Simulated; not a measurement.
Single-point calculation of GaN

The run: single-point calculation of GaN (4 atoms in the cell). Method and program: DFT, PBE, plane waves, PAW, no spin polarisation.

The structure derives from a Materials Project entry. Figures and captions count atoms from 1; the log counts them from 0 in places.

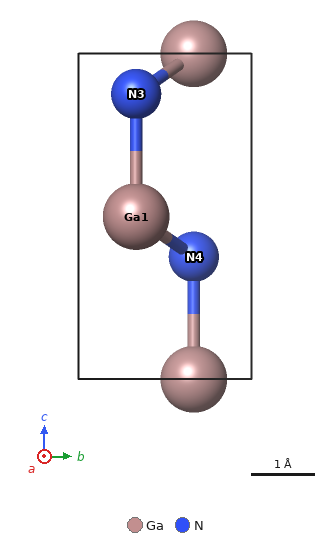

Fig. 1: The structure as given in the input (ball-and-stick view of the cell of the calculation, along the a axis; atoms are numbered from 1 in the order of the input).

## Input
```yaml
crystal:
  lattice:
    - [3.2183708034, 0.0, 0.0]
    - [-1.6091854017, 2.7871908745, 0.0]
    - [0.0, 0.0, 5.2431683835]
  atoms:
    - { symbol: Ga, position: [0.6666666667, 0.3333333333, 0.4991348592] }
    - { symbol: Ga, position: [0.3333333333, 0.6666666667, 0.9991348592] }
    - { symbol: "N", position: [0.6666666667, 0.3333333333, 0.8758651408] }
    - { symbol: "N", position: [0.3333333333, 0.6666666667, 0.3758651408] }
basis:
  ecutwfc: 420
kpoints:
  mp_grid: { grid: [12, 12, 6] }
hamiltonian:
  xc: pbe
scf:
  occupations: { method: gaussian, width: 0.02 }
  eigensolver: { kind: davidson }
output:
  forces: true
  eigenvalues: true
  stress: true
```

Machine: 4 threads of Intel Xeon @ 2.50GHz (Skylake/Cascade Lake), 192 GiB of memory available, shared host.

Run as:
```bash
dft run input.yaml --threads 4 --pin off --max-ram 8192MiB --backend cpu --events-out ev --progress --plain --runs-dir out
```

## Output
```
Engine: dft, x86_64-unknown-linux-gnu
Pseudopotentials: kind: paw
Pseudopotential: Ga, paw, valence charge 13, recommended cutoff 420 eV (normal), Ga.paw
Pseudopotential: N, paw, valence charge 5, recommended cutoff 420 eV (normal), N.paw
Functional definition: PBE
  parameter kappa = 0.804
  parameter beta = 0.06672455060314922
  exchange = pbe_x(kappa = kappa, mu = beta*pi^2/3)
  correlation = pbe_c(beta = beta)
Crystal: 4 atoms, lattice volume = 47.032 Å³
Basis set: ecut = 420 eV, 941 PW (Γ), exchange–correlation on 48×48×72 points (8 copies of the dense FFT grid, shifted against one another)
Bands: 22, of which v1, the nominal top of the filled ones, is band 18 counted from 1 (17 counted from 0)
Symmetry: 12 space group operations
Space group: P63mc (ITA 186), of the structure as read, at distance tolerance 3.6e-5 Å
k-points: 76 of 864 (time reversal used)
Non-local potential: Ga, projectors of the file, l = 0: 2, l = 1: 2, l = 2: 3, l = 3: 1
Non-local potential: N, projectors of the file, l = 0: 2, l = 1: 2, l = 2: 1
PAW form: soft (Blöchl's): semilocal exchange-correlation on the pseudo side does not see the compensation charge
PAW one-centre angular grid: Ga, 590 points (default); XC on 64 Gauss nodes
PAW one-centre angular grid: N, 110 points (default); XC on 64 Gauss nodes
Initial density: superposition of atomic densities (neutral atoms: chi_scale 0, normalization atom), corrected by the library's trained network
Initial wavefunctions: pseudopotential atomic-orbital guess
Functional: x = pbe(κ = 0.804, μ = 0.2195149727645171), c = pbe(β = 0.06672455060314922)
SCF iter   1: F=—  HF=-8335.836641 eV  |F-HF|=—  |Δ(HF+E_count)|=         —  Δρ=8.56e-4  dr2=1.80e-4  ethr=1.77e-3  ⟨swp⟩=7.2  Hψ=7538  notcnv=0
preconditioner: auto → Resta (q_TF=auto, 2.609 Å⁻¹)  ε∞=4.9  [insulator: Δε(μ)=1.703 eV  Ē_g=16.380 eV  σ=0.020 eV  W_gap=1.00  n_scr=22 (ndim 8)  ℏωp=32.5 eV  f_vac=0.011  D(μ)=0.00/eV (n_scr^D=0)  ε∞_Penn≈4.9]
SCF iter   2: F=—  HF=-8335.837414 eV  |F-HF|=—  |Δ(HF+E_count)|=   7.73e-4  Δρ=5.00e-4  dr2=6.72e-5  ethr=5.00e-7  ⟨swp⟩=5.7  Hψ=6576  notcnv=0  defer=21
SCF iter   3: F=—  HF=-8335.837549 eV  |F-HF|=—  |Δ(HF+E_count)|=   1.34e-4  Δρ=2.87e-4  dr2=2.74e-5  ethr=1.87e-7  ⟨swp⟩=3.9  Hψ=3852  notcnv=0
automatic band count: iteration 3 solves 21 bands in place of 22: the levels show a gap, and the empty bands left out lie too high to hold charge; the band table lists the bands solved (type scf.n_extra_bands for more)
SCF iter   4: F=—  HF=-8335.837548 eV  |F-HF|=—  |Δ(HF+E_count)|=   2.91e-7  Δρ=1.11e-4  dr2=3.66e-6  ethr=7.62e-8  ⟨swp⟩=3.0  Hψ=3411  notcnv=0
iter 5 solved again at ethr=6.77e-10 eV; its pass at ethr=1.02e-8 eV (dr2=2.44e-7 eV) is discarded
SCF iter   5: F=—  HF=-8335.837556 eV  |F-HF|=—  |Δ(HF+E_count)|=   7.91e-6  Δρ=2.78e-5  dr2=2.65e-7  ethr=6.77e-10  ⟨swp⟩=3.2  Hψ=7582  notcnv=0
SCF iter   6: F=-8335.837556 eV  HF=-8335.837556 eV  |F-HF|=1.59e-8  |Δ(HF+E_count)|=   2.56e-8  Δρ=1.13e-5  dr2=3.39e-8  ethr=6.77e-10  ⟨swp⟩=4.0  Hψ=5091  notcnv=0
SCF 1 converged in 6 iterations: F = -8335.837556 eV  dr2 = 3.39e-8
  Residual-converged pass: ⟨swp⟩=2.3  Hψ=2931  notcnv=0  max |occ|·‖R‖ = 6.6e-6 eV (tolerance 6.7e-6 eV)  dr2=3.43e-8  dr2_onsite=3.77e-8  max |Δocc| = 0.0e0
  greatest PAW one-centre occupation: 0.995 electrons in one spin orbital (limit 2), on the Ga atom at site 1 (counted from 0), in its partial waves of l = 2
```

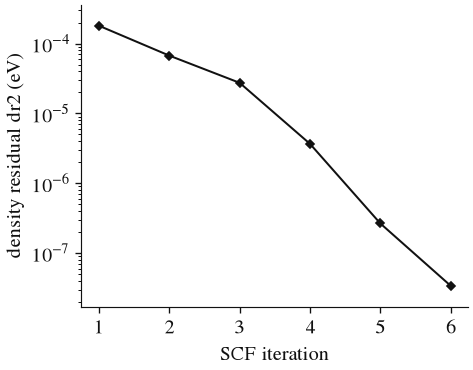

Fig. 2: Convergence of the self-consistent field: density residual dr2 against the SCF iteration. The residual falls at every step.

```
SCF converged after 6 iterations
Free energy (F): -8335.837556 eV
Harris-Foulkes:  -8335.837556 eV  (|F-HF|=1.59e-8)
Internal energy: -8335.837556 eV  (E = F + TS)
E sigma→0 (E₀):  -8335.837556 eV
Fermi energy:    10.116197 eV
--- Per-component energies (eV) ---
  E_band       = -24.095643
  E_kinetic    = 492.183655
  E_local      = -3949.664978  (includes V_loc(G=0)·N_el)
  E_nonlocal   = 948.677181
  E_hartree    = 1813.652876
  E_xc         = -256.803770
  E_vxc        = -267.226369  (∫ρ·V_xc dr)
  E_paw        = -4240.958928  (= ΣΔE_a)
  E_vpaw       = -875.373757  (= ΣTr[D̂ρ^β])
  E_aug_tail   = 0.000157  (compensation charges beyond the density's cutoff)
  E_ewald      = -3142.923749
  E_smearing   = -0.000000  (= −TS)
  E_closure    = 0.000000  (closes the sum)
  Σ components = -8335.837556   (vs F -8335.837556, Δ=0.00e0)
--- Forces (eV/Å), atoms counted from 1 ---
  atom   1  Ga     0.00000000     0.00000000     0.00017639
  atom   2  Ga     0.00000000    -0.00000000     0.00017639
  atom   3  N      0.00000000     0.00000000    -0.00013210
  atom   4  N     -0.00000000    -0.00000000    -0.00013210
  max |Σ_I F_I| component: 8.86e-5 eV/Å
--- Stress (GPa, compression-positive) ---
        0.004915      -0.000000      -0.000000
       -0.000000       0.004915       0.000000
       -0.000000       0.000000       0.004295
  P = ⅓ Tr σ = 0.0047 GPa (0.047 kbar)
--- Band table (eV; the first three rows and the last of 76) ---
  k-point 0: bands = ["-6.4723", "-5.6706", "-4.2031", "-4.1891", "-4.1891", "-4.1338", "-4.1338", "-3.9607", "-3.9607", "-3.8713", "-3.8713", "-2.6168", "2.4006", "8.2653", "8.2653", "9.2247", "9.2609", "9.2609", "10.9713", "13.3284", "18.2814"]
  k-point 1: bands = ["-6.3970", "-5.6949", "-4.1877", "-4.1877", "-4.1782", "-4.1396", "-4.1396", "-3.9525", "-3.9525", "-3.8753", "-3.8753", "-2.8768", "2.8721", "8.3289", "8.3289", "8.3975", "9.1914", "9.1914", "11.6776", "13.3825", "18.0911"]
  k-point 2: bands = ["-6.1994", "-5.7836", "-4.1821", "-4.1821", "-4.1541", "-4.1541", "-4.0782", "-3.9320", "-3.9320", "-3.8876", "-3.8876", "-3.3963", "4.0204", "6.9832", "8.5048", "8.5048", "9.0031", "9.0031", "12.6721", "13.4691", "17.6989"]
  k-point 75: bands = ["-5.5215", "-5.5215", "-4.0785", "-4.0785", "-4.0652", "-4.0652", "-3.9408", "-3.9408", "-3.9187", "-3.9187", "-2.1842", "-2.1842", "3.2344", "3.2344", "5.2243", "5.2243", "7.8416", "7.8416", "15.4888", "15.4888", "16.5096"]
```

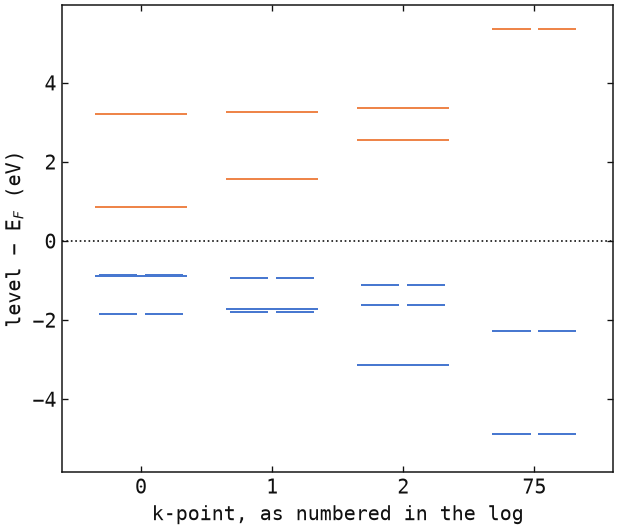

Fig. 3: Kohn–Sham levels near the Fermi level (dotted) at the few k-points that the log prints; levels within 0.02 eV of each other stand side by side. Among these points the highest filled and lowest empty levels are 1.71 eV apart, which is the gap on the mesh.

## Key numbers

| quantity | value |
| --- | --- |
| outcome | converged |
| space group (tolerance 0.01 Å) | P6₃mc (186) |
| electrons treated | 36 |
| free energy | −8335.8376 eV |
| Fermi energy | 10.116 eV |
| gap on the k-point mesh | 1.71 eV |
| pressure | 0.00 GPa |
| largest force (length of the vector) | under 0.001 eV/Å |
| wall time | 5.4 s (CPU time 19 s) |
| peak memory | 0.44 GiB |

## Notes

Settings chosen away from the usual ones: scf.eigensolver.kind set to davidson.
